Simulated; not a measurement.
# BNH4 (singlet): one geometry, many settings

Aim: run BNH4 (singlet) at one geometry under a spread of methods and options, and see what each costs and gives.

The runs use an electronic-structure code, Gaussian basis; the settings change from run to run.

10 further runs of the same task are left out: 1 for a known fault of the program, 2 that didn't finish, 7 set aside as unsound or not needed.

**1. The system**

The geometry is a PBE0/def2-TZVP stationary point (not a proven minimum).

6 atoms, charge 0, spin multiplicity 1.

Atoms are counted from 1 here; the program's logs count them from 0.

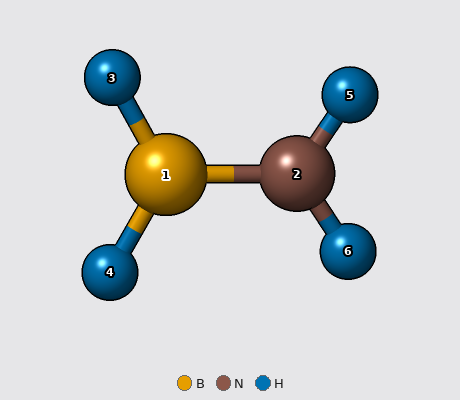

The geometry (boron amber, nitrogen brown, hydrogen blue); atoms are numbered from 1 in the order of the file.

**2. CCSD(T) on RHF/def2-SVP**

File in.yaml:

```yaml
crystal:
  periodic: [false, false, false]
  atoms:
    - {symbol: B, position_ang: [0.000000, 0.000000, 0.767155]}
    - {symbol: N, position_ang: [0.000000, 0.000000, -0.617815]}
    - {symbol: H, position_ang: [0.000000, 1.046904, 1.347570]}
    - {symbol: H, position_ang: [0.000000, -1.046904, 1.347570]}
    - {symbol: H, position_ang: [0.000000, 0.841351, -1.169074]}
    - {symbol: H, position_ang: [0.000000, -0.841351, -1.169074]}
basis:
  gaussian: {orbitals: def2-SVP}
magnetization: {spin_polarized: false}
correlation: {method: ccsd_t, electrons: all}
```

Started as:

```sh
> dft run in.yaml --threads 1 --pin off --events-out ev --progress --plain --max-ram 2176MiB
```

Standard output:

```text
Functional definition: HF
  name "HF"
  cite "Fock, Z. Phys. 61, 126 (1930) doi:10.1007/BF01340294"
  parent pbe
  exchange = exact_x
  correlation = 0
492 factors; integrals over basis functions are off by at most 1.5e-3 eV
mean field evaluation 1: about -2214.2949 eV, gradient 2.6e1 eV
mean field evaluation 2: about -2214.2952 eV, gradient 2.6e1 eV
mean field evaluation 4: about -2215.9315 eV, gradient 2.3e0 eV
mean field evaluation 8: about -2215.9486 eV, gradient 1.3e-5 eV
mean field evaluation 16: about -2215.9481 eV, gradient 5.9e-2 eV
mean field -2215.94860371 eV, -81.4346091625 hartree, gradient 1.8e-6 eV, S^2 0.000000; 0 other end points of the search recorded, 0 dependent functions left out
reference -2215.94860371 eV, -81.4346091625 hartree; 8, 8 occupied and 40, 40 virtual orbitals, 492 factors
second order -7.36108921 eV of doubles, -0.00000000 eV of singles
cycle   1  -7.83624739 eV  change   -4.8e-1 eV  update   6.2e-2
cycle   2  -8.06258272 eV  change   -2.3e-1 eV  update   2.0e-2
cycle   3  -8.10482584 eV  change   -4.2e-2 eV  update   1.0e-2
cycle   4  -8.10027705 eV  change    4.5e-3 eV  update   3.6e-3
cycle   5  -8.10041998 eV  change   -1.4e-4 eV  update   1.1e-3
cycle   6  -8.10014842 eV  change    2.7e-4 eV  update   2.5e-4
cycle   7  -8.10010974 eV  change    3.9e-5 eV  update   5.3e-5
cycle   8  -8.10010184 eV  change    7.9e-6 eV  update   1.2e-5
perturbative correction -0.19976217 eV, -0.0073411242 hartree
Total energy: -2224.24846772 eV, -81.7396235389 hartree
```

It took 0.57 s on 1 thread of Arm Neoverse V1, shared host.

From the report: correlation -8.2999 eV; T1 0.012; largest double amplitude 0.06.

**3. MP2 on RHF/6-31G***

Changes to in.yaml since step 2:

```diff
@@ -10,4 +10,6 @@
 basis:
-  gaussian: {orbitals: def2-SVP}
+  gaussian: {orbitals: "6-31G*"}
 magnetization: {spin_polarized: false}
-correlation: {method: ccsd_t, electrons: all}
+correlation: {method: mp2, electrons: valence}
+scf: {lower_state_search: off}
+output: {forces: true}
```

Same command.

Standard output, cut to the lines that bear on the results:

```text
Functional definition: HF
  name "HF"
  cite "Fock, Z. Phys. 61, 126 (1930) doi:10.1007/BF01340294"
  parent pbe
[...]
406 factors; integrals over basis functions are off by at most 9.0e-4 eV
[...]
mean field -2217.42468554 eV, -81.4888541692 hartree, gradient 2.9e-6 eV, S^2 0.000000; 0 other end points of the search recorded, 0 dependent functions left out
2 core orbitals not correlated: weight in the atoms' cores, before any rotation towards them, 1.000 or more for the frozen orbitals, at most 0.000 for the correlated occupied ones
reference -2217.42468554 eV, -81.4888541692 hartree; 6, 6 occupied and 30, 30 virtual orbitals, 406 factors
second order -6.59180212 eV of doubles, -0.00000000 eV of singles
[...]
Total energy: -2224.01648766 eV, -81.7310984290 hartree
Atom 0 at     0.000000     0.000000     0.767155 Å, force    -0.000000     0.000000     0.453173 eV/Å
Atom 1 at     0.000000     0.000000    -0.617815 Å, force     0.000000     0.000000    -0.205443 eV/Å
Atom 2 at     0.000000     1.046904     1.347570 Å, force    -0.000000    -0.038570    -0.010413 eV/Å
Atom 3 at     0.000000    -1.046904     1.347570 Å, force    -0.000000     0.038570    -0.010413 eV/Å
Atom 4 at     0.000000     0.841351    -1.169074 Å, force     0.000000     0.204813    -0.113452 eV/Å
Atom 5 at     0.000000    -0.841351    -1.169074 Å, force    -0.000000    -0.204813    -0.113452 eV/Å
Dipole moment:    -0.000000    -0.000000    -0.448526 e Å
Checks for a lower state left out: starts, cluster_reference, orbital_swaps, neighbouring_geometries, increment
```

Run time: 0.3 s. Hardware: 1 thread of Arm Neoverse V1, shared host.

**4. MP2 on UHF/cc-pVDZ**

Changes to in.yaml since step 3:

```diff
@@ -10,6 +10,5 @@
 basis:
-  gaussian: {orbitals: "6-31G*"}
-magnetization: {spin_polarized: false}
-correlation: {method: mp2, electrons: valence}
-scf: {lower_state_search: off}
+  gaussian: {orbitals: cc-pVDZ}
+magnetization: {spin_polarized: true, initial_magnetization: 0}
+correlation: {method: mp2, electrons: all}
 output: {forces: true}
```

The command is unchanged.

Standard output, cut to the lines that bear on the results:

```text
Functional definition: HF
  name "HF"
  cite "Fock, Z. Phys. 61, 126 (1930) doi:10.1007/BF01340294"
  parent pbe
[...]
439 factors; integrals over basis functions are off by at most 1.3e-3 eV
[...]
mean field -2217.70865719 eV, -81.4992899347 hartree, gradient 1.4e-6 eV, S^2 0.000000; 0 other end points of the search recorded, 0 dependent functions left out
reference -2217.70865719 eV, -81.4992899347 hartree; 8, 8 occupied and 40, 40 virtual orbitals, 439 factors
second order -7.33376367 eV of doubles, -0.00000000 eV of singles
[...]
Total energy: -2225.04242086 eV, -81.7688007785 hartree
Atom 0 at     0.000000     0.000000     0.767155 Å, force    -0.000000    -0.000000     0.227654 eV/Å
Atom 1 at     0.000000     0.000000    -0.617815 Å, force     0.000000     0.000000    -0.119936 eV/Å
Atom 2 at     0.000000     1.046904     1.347570 Å, force     0.000000     0.214758     0.110621 eV/Å
Atom 3 at     0.000000    -1.046904     1.347570 Å, force     0.000000    -0.214758     0.110621 eV/Å
Atom 4 at     0.000000     0.841351    -1.169074 Å, force    -0.000000     0.287643    -0.164479 eV/Å
Atom 5 at     0.000000    -0.841351    -1.169074 Å, force    -0.000000    -0.287643    -0.164479 eV/Å
Dipole moment:    -0.000000     0.000000    -0.463774 e Å
```

Run time: 0.54 s. Hardware: 1 thread of Arm Neoverse V1, shared host.

From the report: ⟨S²⟩ of the determinant 0.000 (pure singlet: 0.00).

**5. MRCISD+Q(6,4)/6-31G**

Changes to in.yaml since step 4:

```diff
@@ -10,5 +10,3 @@
 basis:
-  gaussian: {orbitals: cc-pVDZ}
-magnetization: {spin_polarized: true, initial_magnetization: 0}
-correlation: {method: mp2, electrons: all}
-output: {forces: true}
+  gaussian: {orbitals: 6-31G, point_charges: [{charge: 0.50, position_ang: [4.964, 0.385, 0.349]}]}
+correlation: {method: fic_mrcisd_q, electrons: outside_noble_gas, active_space: {window: {electrons: 6, orbitals: 4}}}
```

Same command.

Standard output, cut to the lines that bear on the results:

```text
Functional definition: HF
  name "HF"
  cite "Fock, Z. Phys. 61, 126 (1930) doi:10.1007/BF01340294"
  parent pbe
[...]
386 factors; integrals over basis functions are off by at most 2.6e-4 eV
[...]
mean field -2216.72617218 eV, -81.4631842765 hartree, gradient 1.2e-6 eV, S^2 0.000000; 0 other end points of the search recorded, 0 dependent functions left out
reference -2216.72617218 eV, -81.4631842765 hartree; 8, 8 occupied and 18, 18 virtual orbitals, 386 factors
state -2217.22068125 eV, -81.4813571499 hartree
contracted CI cycle   1: correlation 0.00000000 eV, 0.0000000000 hartree, residual 1.80e1 eV
contracted CI cycle   2: correlation -4.11726443 eV, -0.1513066771 hartree, residual 3.77e0 eV
contracted CI cycle   3: correlation -4.33614564 eV, -0.1593504130 hartree, residual 1.10e0 eV
contracted CI cycle   4: correlation -4.35845738 eV, -0.1601703544 hartree, residual 3.84e-1 eV
[...]
contracted CI cycle   2: correlation -4.19450858 eV, -0.1541453473 hartree, residual 3.99e0 eV
contracted CI cycle   3: correlation -4.43456808 eV, -0.1629673711 hartree, residual 9.53e-1 eV
contracted CI cycle   4: correlation -4.44964121 eV, -0.1635212982 hartree, residual 2.29e-1 eV
contracted CI cycle   5: correlation -4.45057862 eV, -0.1635557476 hartree, residual 6.59e-2 eV
contracted CI cycle   6: correlation -4.45066153 eV, -0.1635587946 hartree, residual 2.31e-2 eV
contracted CI cycle   7: correlation -4.45067097 eV, -0.1635591415 hartree, residual 8.58e-3 eV
contracted CI cycle   8: correlation -4.45067238 eV, -0.1635591932 hartree, residual 3.27e-3 eV
contracted CI cycle   9: correlation -4.45067260 eV, -0.1635592012 hartree, residual 1.14e-3 eV
state -2217.13865162 eV, -81.4783426164 hartree; corrected -2221.89464478 eV, -81.6531221416 hartree
state -2217.22068125 eV, -81.4813571499 hartree; corrected -2221.89549831 eV, -81.6531535080 hartree
[...]
Total energy: -2221.89549831 eV, -81.6531535080 hartree
```

It took 1.1 s on 1 thread of Arm Neoverse V1, shared host.

From the report: 16 determinants; active occupations 2.00, 2.00, 1.98, 0.02.

**6. BCCD on RHF/cc-pVDZ**

Changes to in.yaml since step 5:

```diff
@@ -10,3 +10,4 @@
 basis:
-  gaussian: {orbitals: 6-31G, point_charges: [{charge: 0.50, position_ang: [4.964, 0.385, 0.349]}]}
-correlation: {method: fic_mrcisd_q, electrons: outside_noble_gas, active_space: {window: {electrons: 6, orbitals: 4}}}
+  gaussian: {orbitals: cc-pVDZ}
+magnetization: {spin_polarized: false}
+correlation: {method: bccd, electrons: all}
```

Launched as before.

Standard output, cut to the lines that bear on the results:

```text
Functional definition: HF
  name "HF"
  cite "Fock, Z. Phys. 61, 126 (1930) doi:10.1007/BF01340294"
  parent pbe
[...]
439 factors; integrals over basis functions are off by at most 1.3e-3 eV
[...]
mean field -2217.70865719 eV, -81.4992899347 hartree, gradient 1.8e-6 eV, S^2 0.000000; 0 other end points of the search recorded, 0 dependent functions left out
reference -2217.70865719 eV, -81.4992899347 hartree; 8, 8 occupied and 40, 40 virtual orbitals, 439 factors
second order -7.33376367 eV of doubles, -0.00000000 eV of singles
cycle   1  -7.83244166 eV  change   -5.0e-1 eV  update   6.3e-2
[...]
cycle   9  -8.07850487 eV  change    3.8e-6 eV  update   4.9e-6
Total energy: -2225.78716206 eV, -81.7961695130 hartree
```

Run time: 0.6 s. Hardware: 1 thread of Arm Neoverse V1, shared host.

From the report: correlation -8.0785 eV; largest double amplitude 0.06.

**7. MRCISD+Q(relaxed)(6,4)/STO-3G**

Changes to in.yaml since step 6:

```diff
@@ -10,4 +10,4 @@
 basis:
-  gaussian: {orbitals: cc-pVDZ}
-magnetization: {spin_polarized: false}
-correlation: {method: bccd, electrons: all}
+  gaussian: {orbitals: STO-3G}
+hamiltonian: {pseudopotentials: {relativity: none}}
+correlation: {method: fic_mrcisd_q_relaxed, electrons: valence, active_space: {window: {electrons: 6, orbitals: 4}}}
```

Same command.

Standard output, cut to the lines that bear on the results:

```text
Functional definition: HF
  name "HF"
  cite "Fock, Z. Phys. 61, 126 (1930) doi:10.1007/BF01340294"
  parent pbe
[...]
187 factors; integrals over basis functions are off by at most 6.2e-5 eV
[...]
mean field -2189.52560347 eV, -80.4635818138 hartree, gradient 9.5e-7 eV, S^2 0.000000; 0 other end points of the search recorded, 0 dependent functions left out
reference -2189.52560347 eV, -80.4635818138 hartree; 8, 8 occupied and 6, 6 virtual orbitals, 187 factors
state -2189.97236759 eV, -80.4800000924 hartree
contracted CI cycle   1: correlation 0.00000000 eV, 0.0000000000 hartree, residual 1.21e1 eV
contracted CI cycle   2: correlation -2.50061964 eV, -0.0918960767 hartree, residual 2.64e0 eV
contracted CI cycle   3: correlation -2.66396352 eV, -0.0978988537 hartree, residual 8.41e-1 eV
contracted CI cycle   4: correlation -2.68108940 eV, -0.0985282182 hartree, residual 3.25e-1 eV
[...]
contracted CI cycle   3: correlation -2.82255884 eV, -0.1037271241 hartree, residual 1.05e0 eV
contracted CI cycle   4: correlation -2.84297492 eV, -0.1044774014 hartree, residual 3.73e-1 eV
contracted CI cycle   5: correlation -2.84588264 eV, -0.1045842579 hartree, residual 1.08e-1 eV
contracted CI cycle   6: correlation -2.84614177 eV, -0.1045937807 hartree, residual 3.83e-2 eV
contracted CI cycle   7: correlation -2.84617043 eV, -0.1045948342 hartree, residual 1.16e-2 eV
contracted CI cycle   8: correlation -2.84617300 eV, -0.1045949285 hartree, residual 3.15e-3 eV
contracted CI cycle   9: correlation -2.84617319 eV, -0.1045949354 hartree, residual 6.75e-4 eV
state -2189.83141986 eV, -80.4748203589 hartree; corrected -2192.83465258 eV, -80.5851871255 hartree
state -2189.83141986 eV, -80.4748203589 hartree; corrected -2192.83465258 eV, -80.5851871255 hartree
WARN: the results are in doubt because another end's mean lies 0.141 eV lower, and its corrected mean 0.015 eV higher
Total energy: -2192.83465258 eV, -80.5851871255 hartree
In doubt: another end's mean lies 0.141 eV lower, and its corrected mean 0.015 eV higher
```

It took 0.93 s on 1 thread of Arm Neoverse V1, shared host.

From the report: 10 determinants; active occupations 2.00, 2.00, 1.98, 0.02. The program marks this result as in doubt; its last lines say why.

**8. BCCD(T) on RHF/cc-pVDZ**

Changes to in.yaml since step 7:

```diff
@@ -10,4 +10,5 @@
 basis:
-  gaussian: {orbitals: STO-3G}
-hamiltonian: {pseudopotentials: {relativity: none}}
-correlation: {method: fic_mrcisd_q_relaxed, electrons: valence, active_space: {window: {electrons: 6, orbitals: 4}}}
+  gaussian: {orbitals: cc-pVDZ}
+magnetization: {spin_polarized: false}
+correlation: {method: bccd_t, electrons: valence}
+accuracy: high
```

The command is unchanged.

Standard output, cut to the lines that bear on the results:

```text
Functional definition: HF
  name "HF"
  cite "Fock, Z. Phys. 61, 126 (1930) doi:10.1007/BF01340294"
  parent pbe
[...]
1099 factors; integrals over basis functions are off by at most 3.2e-9 eV
[...]
mean field -2217.70867772 eV, -81.4992906895 hartree, gradient 3.4e-8 eV, S^2 0.000000; 0 other end points of the search recorded, 0 dependent functions left out
2 core orbitals not correlated: weight in the atoms' cores, before any rotation towards them, 1.000 or more for the frozen orbitals, at most 0.000 for the correlated occupied ones
reference -2217.70867772 eV, -81.4992906895 hartree; 6, 6 occupied and 40, 40 virtual orbitals, 1099 factors
second order -7.20689809 eV of doubles, -0.00000000 eV of singles
cycle   1  -7.71404134 eV  change   -5.1e-1 eV  update   6.3e-2
[...]
cycle  20  -7.96062296 eV  change   9.9e-10 eV  update  4.9e-10
perturbative correction -0.20693197 eV, -0.0076046097 hartree
Total energy: -2225.87623266 eV, -81.7994427970 hartree
```

It took 1.7 s on 1 thread of Arm Neoverse V1, shared host.

From the report: correlation -8.1676 eV; largest double amplitude 0.06.

**9. CISD/6-31G**

Changes to in.yaml since step 8:

```diff
@@ -10,5 +10,4 @@
 basis:
-  gaussian: {orbitals: cc-pVDZ}
-magnetization: {spin_polarized: false}
-correlation: {method: bccd_t, electrons: valence}
-accuracy: high
+  gaussian: {orbitals: 6-31G, point_charges: [{charge: -0.50, position_ang: [3.766, -0.371, 0.641]}]}
+correlation: {active_space: {ras: {orbitals: [8, 0, 18], electrons: 16, max_holes: 2, max_particles: 2}, fixed_orbitals: true}}
+output: {forces: true}
```

The command is unchanged.

Standard output, cut to the lines that bear on the results:

```text
Functional definition: HF
  name "HF"
  cite "Fock, Z. Phys. 61, 126 (1930) doi:10.1007/BF01340294"
  parent pbe
[...]
386 factors; integrals over basis functions are off by at most 2.6e-4 eV
[...]
mean field -2216.67508301 eV, -81.4613067844 hartree, gradient 1.2e-6 eV, S^2 0.000000; 0 other end points of the search recorded, 0 dependent functions left out
reference -2216.67508301 eV, -81.4613067844 hartree; 8, 8 occupied and 18, 18 virtual orbitals, 386 factors
state -2221.51365534 eV, -81.6391210376 hartree
[...]
Total energy: -2221.51365534 eV, -81.6391210376 hartree
Atom 0 at     0.000000     0.000000     0.767155 Å, force     0.252841    -0.040072     0.676570 eV/Å
Atom 1 at     0.000000     0.000000    -0.617815 Å, force    -0.388832     0.018391    -0.799675 eV/Å
Atom 2 at     0.000000     1.046904     1.347570 Å, force    -0.064706     0.102712     0.133999 eV/Å
Atom 3 at     0.000000    -1.046904     1.347570 Å, force    -0.076072    -0.075049     0.130121 eV/Å
Atom 4 at     0.000000     0.841351    -1.169074 Å, force     0.125158     0.179280    -0.068721 eV/Å
Atom 5 at     0.000000    -0.841351    -1.169074 Å, force     0.141062    -0.183830    -0.056368 eV/Å
Dipole moment:     0.044734    -0.007542    -0.433091 e Å
```

Run time: 0.96 s. Hardware: 1 thread of Arm Neoverse V1, shared host.

From the report: 29,593 determinants.

**10. NEVPT2(2,5)/6-31G**

Changes to in.yaml since step 9:

```diff
@@ -10,4 +10,4 @@
 basis:
-  gaussian: {orbitals: 6-31G, point_charges: [{charge: -0.50, position_ang: [3.766, -0.371, 0.641]}]}
-correlation: {active_space: {ras: {orbitals: [8, 0, 18], electrons: 16, max_holes: 2, max_particles: 2}, fixed_orbitals: true}}
-output: {forces: true}
+  gaussian: {orbitals: 6-31G}
+correlation: {method: sc_nevpt2, electrons: outside_noble_gas, active_space: {window: {electrons: 2, orbitals: 5}}}
+scf: {lower_state_search: light}
```

Launched as before.

Standard output, cut to the lines that bear on the results:

```text
Functional definition: HF
  name "HF"
  cite "Fock, Z. Phys. 61, 126 (1930) doi:10.1007/BF01340294"
  parent pbe
[...]
386 factors; integrals over basis functions are off by at most 2.6e-4 eV
[...]
mean field -2216.70218995 eV, -81.4623029461 hartree, gradient 1.2e-6 eV, S^2 0.000000; 0 other end points of the search recorded, 0 dependent functions left out
reference -2216.70218995 eV, -81.4623029461 hartree; 8, 8 occupied and 18, 18 virtual orbitals, 386 factors
state -2217.27181638 eV, -81.4832363312 hartree
state -2217.27181638 eV, -81.4832363312 hartree; corrected -2221.23824328 eV, -81.6289998311 hartree
state -2217.15679976 eV, -81.4790095484 hartree
state -2217.15679976 eV, -81.4790095484 hartree; corrected -2221.36116453 eV, -81.6335171038 hartree
state -2217.15679976 eV, -81.4790095484 hartree; corrected -2221.36116453 eV, -81.6335171038 hartree
WARN: the results are in doubt because another end's mean lies 0.115 eV lower, and its corrected mean 0.123 eV higher
Total energy: -2221.36116453 eV, -81.6335171038 hartree
In doubt: another end's mean lies 0.115 eV lower, and its corrected mean 0.123 eV higher
```

It took 1.4 s on 1 thread of Arm Neoverse V1, shared host.

From the report: 13 determinants; active occupations 1.97, 0.02, 0.00, 0.00, 0.00. Mind the lines of doubt at the end of the log.

**11. The runs in one table**

Where basis and cores are those of an earlier RCCSDT(Q)/cc-pVDZ run (-2225.9063 eV), and the state is the same kind, the miss against it is given. † marks a result that the program doubts.

```
                                      level         correlated  functions  energy (eV)  from RCCSDT(Q) (meV)    time
                    CCSD(T) on RHF/def2-SVP                all         48   -2224.2485                        0.57 s
                          MP2 on RHF/6-31G*            valence         38   -2224.0165                         0.3 s
                         MP2 on UHF/cc-pVDZ                all         48   -2225.0424                        0.54 s
MRCISD+Q(6,4)/6-31G (beside a point charge)  outside noble gas         26   -2221.8955                         1.1 s
                        BCCD on RHF/cc-pVDZ                all         48   -2225.7872                         0.6 s
            MRCISD+Q(relaxed)(6,4)/STO-3G †            valence         14   -2192.8347                        0.93 s
                     BCCD(T) on RHF/cc-pVDZ            valence         48   -2225.8762                  30.1   1.7 s
         CISD/6-31G (beside a point charge)                all         26   -2221.5137                        0.96 s
                        NEVPT2(2,5)/6-31G †  outside noble gas         26   -2221.3612                         1.4 s
```

**12. Results**

```
quantity                          value
    runs                              9
quickest       MP2 on RHF/6-31G*, 0.3 s
 slowest  BCCD(T) on RHF/cc-pVDZ, 1.7 s
```

Total energies in different bases, with other cores or another treatment of relativity can't be set against each other. BCCD(T) on RHF/cc-pVDZ took 6 times as long as MP2 on RHF/6-31G*; the jobs differ in more than the method.
